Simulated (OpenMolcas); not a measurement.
**Multiconfigurational calculation, with input and output: Zr²⁺**

System: Zr²⁺.
Method: state-averaged CASSCF, active space 2 electrons in the shells 4d 5d, basis ANO-RCC-VQZP, DKH4 scalar Hamiltonian, spin-orbit coupling by RASSI with atomic mean-field integrals (OpenMolcas).

The input:
```
&GATEWAY
Coord
1

Zr 0.0 0.0 0.0
Basis=ANO-RCC-VQZP
Group=XYZ
NoMove
AngMom=0.0 0.0 0.0
AMFI
&SEWARD
Relativistic=R04O02
&RASSCF
FileOrb=start.orb
Symmetry=1
Spin=3
nActEl=2 0 0
Inactive=9 9
Ras2=5 0
CIRoot=10 10 1
SDav=10
CIMx=300
Iter=120 100
PrWF=0.3
OrbListing=Nothing
MaxOrb=0
Atom
>>> COPY $Project.JobIph JOBPRE
&RASSCF
FileOrb=start.orb
Symmetry=1
Spin=3
nActEl=2 0 0
Inactive=9 9
Ras2=10 0
CIRoot=10 10 1
SDav=45
CIMx=300
Iter=120 100
PrWF=0.3
OrbListing=Nothing
MaxOrb=0
Atom
>>> COPY $Project.JobIph JOB001
&RASSCF
FileOrb=start.orb
Symmetry=1
Spin=1
nActEl=2 0 0
Inactive=9 9
Ras2=10 0
CIRoot=27 27 1
SDav=55
CIMx=300
Iter=120 100
PrWF=0.3
OrbListing=Nothing
MaxOrb=0
Atom
CIOnly
>>> COPY $Project.JobIph JOB002
&RASSI
NrOfJobIphs=2 10 15
1 2 3 4 5 6 7 8 9 10
1 2 3 4 5 6 7 8 9 10 11 12 13 14 15
IphNames
JOB001
JOB002
EJob
SpinOrbit
DIPRint=1.0
SOCoupling=1000.0
Subsets=2
MEES
Property=10
'ANGMOM' 1 'ANGMOM' 2 'ANGMOM' 3 'MLTPL  1' 1 'MLTPL  1' 2 'MLTPL  1' 3
'AMFI' 1 'AMFI' 2 'AMFI' 3 'MLTPL  2' 6
SOProperty=3
'ANGMOM' 1 'ANGMOM' 2 'ANGMOM' 3
```

The file start.orb holds starting orbitals from an earlier step. A driver script formed the levels outside the program, from RASSI's spin-orbit matrix and the active-space energies, averaged over the components of each term or state.

Launched with:
```bash
OMP_NUM_THREADS=1 MOLCAS_MEM=2252 MOLCAS_PROJECT=a pymolcas a.inp > a.log  # once for each step of the input, in one work folder
```

Output (extracts):
```
--- SEWARD ---
Basis set label: ZR.ANO-RCC...8S7P5D3F2G1H.

      Electronic valence basis set:
      ------------------
      Associated Effective Charge  40.000000 au
      Associated Actual Charge     40.000000 au
      Nuclear Model: Point charge

      Shell  nPrim  nBasis  Cartesian Spherical Contaminant
         s      21       8        X
         p      18       7        X
         d      13       5                 X
         f       6       3                 X
         g       4       2                 X
         h       2       1                 X
Relativistic=R04O02
                  Relativistic Douglas-Kroll-Hess integrals:
                    - DKH order of Hamiltonian: 4
                    - DKH order of Properties : 2
--- RASSCF ---
Wave function specifications:
      -----------------------------

      Number of closed shell electrons          36
      Number of electrons in active shells       2
      Max number of holes in RAS1 space          0
      Max nr of electrons in RAS3 space          0
      Number of inactive orbitals               18
      Number of active orbitals                 10
      Number of secondary orbitals              76
      Spin quantum number                      1.0
      State symmetry                             1
Orbital specifications:
      -----------------------

      Symmetry species                           1   2
                                                ag  au
      Frozen orbitals                            0   0
      Inactive orbitals                          9   9
      Active orbitals                           10   0
      RAS1 orbitals                              0   0
      RAS2 orbitals                             10   0
      RAS3 orbitals                              0   0
      Secondary orbitals                        32  44
      Deleted orbitals                           0   0
      Number of basis functions                 51  53
      Number of CSFs                            45
      Number of root(s) required                10
      Iter CI   SX   CI       RASSCF       Energy    max ROT     max BLB   max BLB  Level Ln srch  Step   QN
          iter iter root      energy       change     param      element    value   shift minimum  type update
 Nr of preliminary CI iterations:   1
      Total energies have been shifted. Add                -3000.00 au
        1   1    8    0  -595.56442249    0.00E+00  -1.86E-01*  14  28 1 -8.43E-04*  0.00   0.00    SX    NO
        2   1    8    0  -595.56464893   -2.26E-04*  5.49E-02    9  13 2  4.28E-04*  0.00   0.00    SX    NO
        3   1    8    0  -595.56467155   -2.26E-05*  2.13E-02    9  13 2 -3.07E-04*  0.00   0.00    SX    NO
        4   1    7    0  -595.56467523   -3.68E-06*  8.75E-03    9  13 2  1.11E-04*  0.00   0.00    SX    NO
        5   1    7    0  -595.56467590   -6.66E-07*  5.32E-03    4  30 1 -2.69E-05   0.00   1.62    LS   YES
        6   1    7    0  -595.56467603   -1.36E-07*  1.24E-03    4  30 1 -8.33E-05   0.00   1.15    QN   YES
        7   1    6    0  -595.56467604   -1.17E-08*  1.74E-05    3  23 1 -2.97E-05   0.00   0.78    QN   YES
        8   1    4    0  -595.56467604   -1.36E-09  -3.31E-05    9  13 2  4.76E-06   0.00   1.10    QN   YES
      Convergence after  8 iterations
        9   1    4    0  -595.56467604   -4.00E-11  -3.31E-05    9  13 2  9.07E-07   0.00   1.10    QN   YES
      Natural orbitals and occupation numbers for root  1
      sym 1:  -0.000000   0.828726   0.170492   0.170492   0.828726  -0.000000   0.000648   0.000133   0.000648   0.000133
      Natural orbitals and occupation numbers for root  2
      sym 1:   0.838941  -0.000000   0.160277   0.838941   0.160277   0.000656  -0.000000   0.000656   0.000125   0.000125
      Natural orbitals and occupation numbers for root  3
      sym 1:   0.145623   0.853595   0.145623  -0.000000   0.853595   0.000114   0.000668   0.000000   0.000668   0.000114
::    RASSCF root number  1 Total energy:  -3595.57778959
::    RASSCF root number  2 Total energy:  -3595.57778959
::    RASSCF root number  3 Total energy:  -3595.57778959
::    RASSCF root number  4 Total energy:  -3595.57778959
::    RASSCF root number  5 Total energy:  -3595.57778959
::    RASSCF root number  6 Total energy:  -3595.57778959
::    RASSCF root number  7 Total energy:  -3595.57778959
::    RASSCF root number  8 Total energy:  -3595.53407778
::    RASSCF root number  9 Total energy:  -3595.53407778
::    RASSCF root number 10 Total energy:  -3595.53407778
--- RASSCF ---
Wave function specifications:
      -----------------------------

      Number of closed shell electrons          36
      Number of electrons in active shells       2
      Max number of holes in RAS1 space          0
      Max nr of electrons in RAS3 space          0
      Number of inactive orbitals               18
      Number of active orbitals                 10
      Number of secondary orbitals              76
      Spin quantum number                      0.0
      State symmetry                             1
Orbital specifications:
      -----------------------

      Symmetry species                           1   2
                                                ag  au
      Frozen orbitals                            0   0
      Inactive orbitals                          9   9
      Active orbitals                           10   0
      RAS1 orbitals                              0   0
      RAS2 orbitals                             10   0
      RAS3 orbitals                              0   0
      Secondary orbitals                        32  44
      Deleted orbitals                           0   0
      Number of basis functions                 51  53
      Number of CSFs                            55
      Number of root(s) required                27
      Iter CI   SX   CI       RASSCF       Energy    max ROT     max BLB   max BLB  Level Ln srch  Step   QN
          iter iter root      energy       change     param      element    value   shift minimum  type update
 Nr of preliminary CI iterations:   1
        1   1    0    0 -3595.16564750    0.00E+00   0.00E+00   17  26 1 -3.91E-02*  0.00   0.00    SX    NO
      Natural orbitals and occupation numbers for root  1
      sym 1:   0.570642   0.024786   0.314855   0.516321   0.570642   0.000787   0.000034   0.000712   0.000434   0.000787
      Natural orbitals and occupation numbers for root  2
      sym 1:   0.001684   0.570642   0.570642   0.453947   0.400332   0.000002   0.000787   0.000552   0.000787   0.000626
      Natural orbitals and occupation numbers for root  3
      sym 1:   0.442732   0.570642   0.412704   0.570642   0.000527   0.000787   0.000787   0.000611   0.000569   0.000001
::    RASSCF root number  1 Total energy:  -3595.54039800
::    RASSCF root number  2 Total energy:  -3595.54039800
::    RASSCF root number  3 Total energy:  -3595.54039800
::    RASSCF root number  4 Total energy:  -3595.54039800
::    RASSCF root number  5 Total energy:  -3595.54039800
::    RASSCF root number  6 Total energy:  -3595.52019987
::    RASSCF root number  7 Total energy:  -3595.52019987
::    RASSCF root number  8 Total energy:  -3595.52019987
::    RASSCF root number  9 Total energy:  -3595.52019987
::    RASSCF root number 10 Total energy:  -3595.52019987
::    RASSCF root number 11 Total energy:  -3595.52019987
::    RASSCF root number 12 Total energy:  -3595.52019987
::    RASSCF root number 13 Total energy:  -3595.52019987
::    RASSCF root number 14 Total energy:  -3595.52019987
::    RASSCF root number 15 Total energy:  -3595.43688837
::    RASSCF root number 16 Total energy:  -3594.74946807
::    RASSCF root number 17 Total energy:  -3594.74946807
::    RASSCF root number 18 Total energy:  -3594.74946807
::    RASSCF root number 19 Total energy:  -3594.74946807
::    RASSCF root number 20 Total energy:  -3594.74946807
::    RASSCF root number 21 Total energy:  -3594.74946807
::    RASSCF root number 22 Total energy:  -3594.74946807
::    RASSCF root number 23 Total energy:  -3594.72956478
::    RASSCF root number 24 Total energy:  -3594.72956478
::    RASSCF root number 25 Total energy:  -3594.72956478
::    RASSCF root number 26 Total energy:  -3594.60841720
::    RASSCF root number 27 Total energy:  -3594.60841720
--- RASSI ---
SPIN-FREE ENERGIES:
  (Shifted by EMIN (a.u.) =      -3595.5777895879)

 SF State       Relative EMIN(au)   Rel lowest level(eV)    D:o, cm**(-1)      L_eff

     1             0.0000000000        0.0000000000              0.0000         3.0
     2             0.0000000000        0.0000000000              0.0000         3.0
     3             0.0000000000        0.0000000000              0.0000         3.0
     4             0.0000000000        0.0000000000              0.0000         3.0
     5             0.0000000000        0.0000000000              0.0000         3.0
     6             0.0000000000        0.0000000000              0.0000         3.0
     7             0.0000000000        0.0000000000              0.0000         3.0
    11             0.0373915882        1.0174769502           8206.5050         2.0
    12             0.0373915882        1.0174769502           8206.5050         2.0
    13             0.0373915882        1.0174769502           8206.5050         2.0
    14             0.0373915882        1.0174769502           8206.5050         2.0
    15             0.0373915882        1.0174769502           8206.5050         2.0
    10             0.0437118100        1.1894589452           9593.6334         1.0
     8             0.0437118100        1.1894589452           9593.6334         1.0
     9             0.0437118100        1.1894589452           9593.6334         1.0
    16             0.0575897197        1.5670961075          12639.4825         4.0
    17             0.0575897197        1.5670961075          12639.4825         4.0
    18             0.0575897197        1.5670961075          12639.4825         4.0
    19             0.0575897197        1.5670961075          12639.4825         4.0
    20             0.0575897197        1.5670961075          12639.4825         4.0
    21             0.0575897197        1.5670961075          12639.4825         4.0
    22             0.0575897197        1.5670961075          12639.4825         4.0
    23             0.0575897197        1.5670961075          12639.4825         4.0
    24             0.0575897197        1.5670961075          12639.4825         4.0
    25             0.1409012202        3.8341175243          30924.2434         0.0
     Dipole printing threshold changed to   1.00000000E+00
Eigenvalues of complex Hamiltonian:
   -----------------------------------
  (Shifted by EMIN (a.u.) =      -3595.5777895879)

 SO State       Relative EMIN(au)   Rel lowest level(eV)    D:o, cm**(-1)     J-value

     1            -0.0040613521        0.0000000000              0.0000         1.5
     2            -0.0040613521        0.0000000000              0.0000         1.4
     3            -0.0040613521        0.0000000000              0.0000         1.7
     4            -0.0040613521        0.0000000000              0.0000         1.6
     5            -0.0040613521        0.0000000000              0.0000         1.6
     6            -0.0009625978        0.0843214013            680.0980         1.6
     7            -0.0009625978        0.0843214013            680.0980         2.5
     8            -0.0009625978        0.0843214013            680.0980         2.3
     9            -0.0009625978        0.0843214013            680.0980         2.5
    10            -0.0009625978        0.0843214013            680.0980         2.7
    11            -0.0009625978        0.0843214013            680.0980         2.6
    12            -0.0009625978        0.0843214013            680.0980         2.3
    13             0.0028222134        0.1873113591           1510.7680         3.1
    14             0.0028222134        0.1873113591           1510.7680         3.4
    15             0.0028222134        0.1873113591           1510.7680         3.6
    16             0.0028222134        0.1873113591           1510.7680         3.1
    17             0.0028222134        0.1873113591           1510.7680         2.6
    18             0.0028222134        0.1873113591           1510.7680         2.3
    19             0.0028222134        0.1873113591           1510.7680         3.5
    20             0.0028222134        0.1873113591           1510.7680         3.6
    21             0.0028222134        0.1873113591           1510.7680         3.3
    22             0.0366721245        1.1084143641           8939.9648         1.7
    23             0.0366721245        1.1084143641           8939.9648         1.9
    24             0.0366721245        1.1084143641           8939.9648         1.3
    25             0.0366721245        1.1084143641           8939.9648         1.5
    26             0.0366721245        1.1084143641           8939.9648         1.4
    27             0.0416264825        1.2432293148          10027.3207        -0.0
    28             0.0427705020        1.2743596717          10278.4039         0.6
    29             0.0427705020        1.2743596717          10278.4039         0.6
    30             0.0427705020        1.2743596717          10278.4039         1.0
    31             0.0455835428        1.3509064098          10895.7950         1.1
    32             0.0455835428        1.3509064098          10895.7950         1.8
    33             0.0455835428        1.3509064098          10895.7950         2.0
    34             0.0455835428        1.3509064098          10895.7950         1.1
    35             0.0455835428        1.3509064098          10895.7950         1.8
    36             0.0576552996        1.6793956481          13545.2394         2.8
    37             0.0576552996        1.6793956481          13545.2394         3.7
    38             0.0576552996        1.6793956481          13545.2394         2.3
    39             0.0576552996        1.6793956481          13545.2394         2.4
    40             0.0576552996        1.6793956481          13545.2394         3.2
    41             0.0576552996        1.6793956481          13545.2394         2.7
Weights of the five most important spin-orbit-free states for each spin-orbit state.

 SO State  Total energy (au)           Spin-free states, spin, and weights
 -------------------------------------------------------------------------------------------------------
    1        -0.004061       6 1.0  0.3230    7 1.0  0.2076    4 1.0  0.1927    3 1.0  0.0949    5 1.0  0.0808
    2        -0.004061       5 1.0  0.2440    7 1.0  0.1535    3 1.0  0.1509    1 1.0  0.1383    2 1.0  0.1343
    3        -0.004061       2 1.0  0.2576    4 1.0  0.2104    6 1.0  0.1702    5 1.0  0.1216    3 1.0  0.1117
    4        -0.004061       1 1.0  0.2393    7 1.0  0.1768    3 1.0  0.1765    4 1.0  0.1364    2 1.0  0.1023
    5        -0.004061       1 1.0  0.2396    5 1.0  0.1997    3 1.0  0.1766    2 1.0  0.1493    7 1.0  0.1143
    6        -0.000963       7 1.0  0.3531    3 1.0  0.2322    6 1.0  0.1085    4 1.0  0.0868    1 1.0  0.0825
    7        -0.000963       1 1.0  0.3823    7 1.0  0.1888    3 1.0  0.1614    2 1.0  0.1183    4 1.0  0.0809
    8        -0.000963       5 1.0  0.2935    4 1.0  0.2883    7 1.0  0.2119    1 1.0  0.0773    3 1.0  0.0680
    9        -0.000963       6 1.0  0.4288    2 1.0  0.2018    3 1.0  0.1243    1 1.0  0.0874    4 1.0  0.0703
   10        -0.000963       6 1.0  0.3459    5 1.0  0.2643    2 1.0  0.1624    4 1.0  0.1037    7 1.0  0.0491
   11        -0.000963       2 1.0  0.3273    3 1.0  0.2532    1 1.0  0.2066    4 1.0  0.1163    6 1.0  0.0423
   12        -0.000963       4 1.0  0.2536    5 1.0  0.2497    1 1.0  0.1375    7 1.0  0.1341    3 1.0  0.1129
```

Spin-orbit levels, grouped by J and assigned:

```csv
Configuration,Level,E (eV),LS purity (%),Landé g
4d²,³F₂,0,99,0.668
4d²,³F₃,0.08432,100,1.084
4d²,³F₄,0.1873,100,1.250
4d²,¹D₂,1.108,89,1.051
4d²,³P₀,1.243,100,–
4d²,³P₁,1.274,100,1.501
4d²,³P₂,1.351,90,1.449
4d²,¹G₄,1.679,100,1.000
4d²,¹S₀,3.950,100,–
```

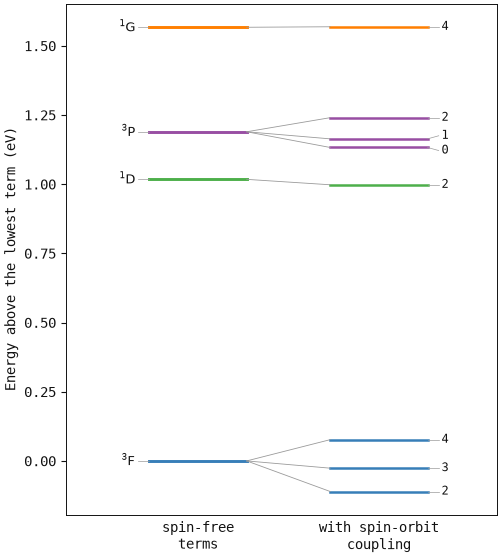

*Terms of Zr²⁺ (zirconium, Z = 40) without and with spin-orbit coupling; numbers at the right are J.*

³F (at 0) splits over 0.187 eV into J = 2, 3, 4 from the bottom up (normal); ¹D (at 1.02 eV) gives the one level J = 2; ³P (at 1.19 eV) splits over 0.108 eV into J = 0, 1, 2 from the bottom up (normal); ¹G (at 1.57 eV) gives the one level J = 4. The ground level lies 0.111 eV below the lowest term.

Key numbers:

| quantity | value |
| --- | --- |
| outcome | converged |
| lowest level | 4d² ³F₂ |
| first excited level | 4d² ³F₃, 680 cm⁻¹ (measured: 681) |
| energy of the lowest spin-free term | −3595.57779 hartree |
| energy of the lowest spin-orbit level | −3595.58185 hartree |
| largest spread among components of a term | 0.0 cm⁻¹ |
| hardware | 1 CPU thread, shared host |
| wall time | 11 s |

Notes:

Against measured levels the run misses widely: 4d2 1D J = 2 comes out at 8,940 cm⁻¹ where 5,742 cm⁻¹ is measured. Without dynamic correlation the splittings between terms come out too large, often by 20 to 50 %. Limits: extra active shells serve correlation only, their own levels not computed.
